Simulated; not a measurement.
# KB₃H₈: density of states by element and shell

KB₃H₈ in the monoclinic space group P2₁/m, with a = 5.323 Å, b = 8.128 Å, c = 5.573 Å and β = 94.6°. Computed with PBE (a plane-wave cutoff of 420 eV and 6 × 4 × 6 k-points); the density of states was taken on 10 × 6 × 10 k-points. Zero is the top of the valence band. Much of the empty weight without a curve is what the projection leaves unassigned; part of that should be K 3d, which it lacks.

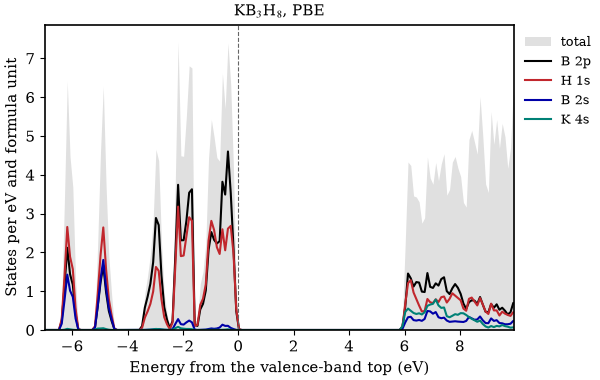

## Exercises

1. Which shell gives the states near −6.1 eV, and how many electrons per formula unit do they hold?
2. Where in the plot is the highest peak of filled states, and what makes it?
3. Which shell makes up most of the top of the valence band?

## Answers

1. A mix of H 1s (42 %), B 2p (33 %) and B 2s (23 %); 2 electrons.
2. Near −2.2 eV; a mix of B 2p (51 %) and H 1s (43 %).
3. A mix of B 2p (54 %) and H 1s (44 %), counted over the uppermost 1 eV.

PBE as a rule gives too small a gap.

Measured cost: 2.3 min on 2 threads of AMD EPYC 7R43 (Zen 3), shared host (SCF, bands and DOS, PBE, KB3H8, 24 atoms, k-mesh 6×4×6, cutoff 420 eV, dense mesh 10×6×10).
